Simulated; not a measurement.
# EPR of an S vacancy holding one electron in Li₂S, from first principles

Density-functional theory (PBE) gave the hyperfine couplings of this centre in Li₂S (spin 1/2; the cell carries a charge of +1), and a spin Hamiltonian with them the powder spectrum at 9.5 GHz, with a chosen line width of 0.3 mT. Nothing here is fitted to an experiment.

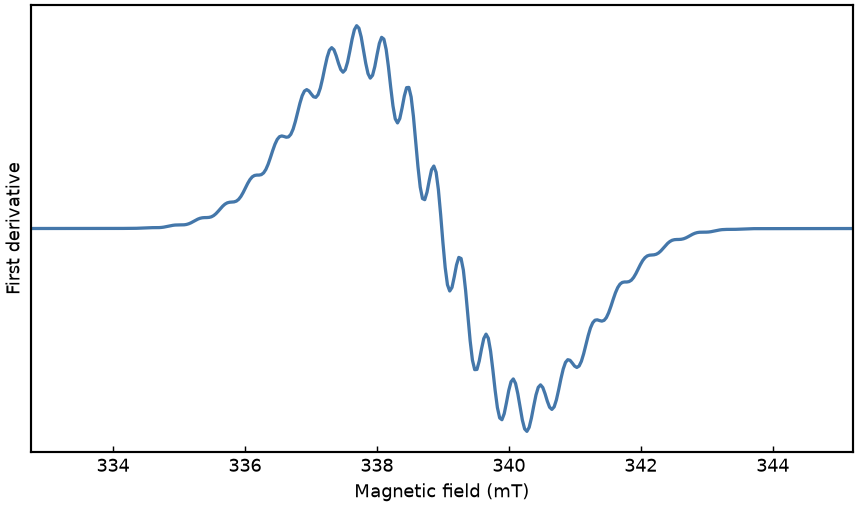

| nucleus | number | distance (Å) | abundance (%) | A_iso (MHz) | principal values (MHz) |
| --- | --- | --- | --- | --- | --- |
| ⁷Li | 8 | 2.63 | 92.41 | 10.8 | 9.3, 9.3, 13.8 |

The strongest coupling in the table to an abundant isotope is that of eight ⁷Li nuclei: 9 to 14 MHz depending on the direction of the field, up to 0.494 mT. By itself it splits the signal into 25 lines. Without any nuclei the signal would lie at 339.0 mT (g = 2.0023). The g value is the free electron's, not a computed one. The cell has 23 atoms, which puts neighbouring centres 8.0 Å apart. That is far more crowded than in a dilute crystal. Atoms that lie as near to a neighbouring centre as to this one are left out, among them all S atoms, whose nuclei therefore don't show.

Measured cost of this study's runs, whether or not they are used above (Li16S7, 23 atoms, charge +1, k-mesh 2×2×2), on shared hosts:

| program | run | level | cutoff | hardware | wall time |
| --- | --- | --- | --- | --- | --- |
| unnamed code | relaxation of atoms | PBE, spin-polarised | 420 eV | 4 threads of Arm Neoverse V1 | 6.7 s |
| unnamed code | SCF | PBE, spin-polarised | 420 eV | 4 threads of Arm Neoverse V1 | 4.6 s |
